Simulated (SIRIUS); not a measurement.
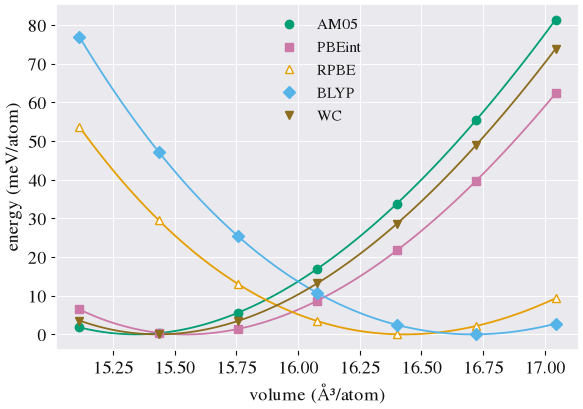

The figure shows the energy against volume, with one curve for each functional, for TiPd (space group Pm-3m).

Method: all-electron LAPW DFT, no spin polarisation; energies at scaled volumes of the given cell, shape and fractions fixed, counted from the fit's minimum, third-order Birch-Murnaghan fit (SIRIUS 7.12.0). All runs: no spin polarisation.

k mesh 8×8×8; smearing width 0.05 eV; potentials all electron FP LAPW.

Settings that differ: AM05: occupations Fermi–Dirac; PBEint: occupations Gaussian; RPBE: occupations Fermi–Dirac; BLYP: occupations Fermi–Dirac; WC: occupations Fermi–Dirac.

Q: Order the curves by fitted equilibrium volume, smallest first.

A: AM05 15.342, WC 15.432, PBEint 15.547, RPBE 16.431, BLYP 16.707 Å³/atom.

The computed values:

AM05:
```json
{"volume (Å³/atom)": "15.11", "energy (meV/atom)": "1.81"}
{"volume (Å³/atom)": "15.44", "energy (meV/atom)": "0.34"}
{"volume (Å³/atom)": "15.76", "energy (meV/atom)": "5.54"}
{"volume (Å³/atom)": "16.08", "energy (meV/atom)": "17.01"}
{"volume (Å³/atom)": "16.40", "energy (meV/atom)": "33.83"}
{"volume (Å³/atom)": "16.72", "energy (meV/atom)": "55.42"}
{"volume (Å³/atom)": "17.04", "energy (meV/atom)": "81.42"}
```

PBEint:
```json
{"volume (Å³/atom)": "15.11", "energy (meV/atom)": "6.48"}
{"volume (Å³/atom)": "15.44", "energy (meV/atom)": "0.46"}
{"volume (Å³/atom)": "15.76", "energy (meV/atom)": "1.35"}
{"volume (Å³/atom)": "16.08", "energy (meV/atom)": "8.74"}
{"volume (Å³/atom)": "16.40", "energy (meV/atom)": "21.72"}
{"volume (Å³/atom)": "16.72", "energy (meV/atom)": "39.70"}
{"volume (Å³/atom)": "17.04", "energy (meV/atom)": "62.30"}
```

RPBE:
```json
{"volume (Å³/atom)": "15.11", "energy (meV/atom)": "53.69"}
{"volume (Å³/atom)": "15.44", "energy (meV/atom)": "29.56"}
{"volume (Å³/atom)": "15.76", "energy (meV/atom)": "12.97"}
{"volume (Å³/atom)": "16.08", "energy (meV/atom)": "3.45"}
{"volume (Å³/atom)": "16.40", "energy (meV/atom)": "0.06"}
{"volume (Å³/atom)": "16.72", "energy (meV/atom)": "2.15"}
{"volume (Å³/atom)": "17.04", "energy (meV/atom)": "9.35"}
```

BLYP:
```json
{"volume (Å³/atom)": "15.11", "energy (meV/atom)": "76.95"}
{"volume (Å³/atom)": "15.44", "energy (meV/atom)": "47.24"}
{"volume (Å³/atom)": "15.76", "energy (meV/atom)": "25.32"}
{"volume (Å³/atom)": "16.08", "energy (meV/atom)": "10.73"}
{"volume (Å³/atom)": "16.40", "energy (meV/atom)": "2.49"}
{"volume (Å³/atom)": "16.72", "energy (meV/atom)": "-0.02"}
{"volume (Å³/atom)": "17.04", "energy (meV/atom)": "2.76"}
```

WC:
```json
{"volume (Å³/atom)": "15.11", "energy (meV/atom)": "3.56"}
{"volume (Å³/atom)": "15.44", "energy (meV/atom)": "0.04"}
{"volume (Å³/atom)": "15.76", "energy (meV/atom)": "3.41"}
{"volume (Å³/atom)": "16.08", "energy (meV/atom)": "13.26"}
{"volume (Å³/atom)": "16.40", "energy (meV/atom)": "28.64"}
{"volume (Å³/atom)": "16.72", "energy (meV/atom)": "48.97"}
{"volume (Å³/atom)": "17.04", "energy (meV/atom)": "73.88"}
```

Wall times with 2 atoms in the input: PBEint equation of state, 7.4 min; WC equation of state, 7.6 min; RPBE equation of state, 8 min; AM05 equation of state, 8.7 min; BLYP equation of state, 9.5 min. They ran on one thread of Arm Neoverse V1 or Arm Neoverse V2. The times give a sense of scale, and aren't a controlled comparison. The hosts were shared with other jobs, which can slow a run.
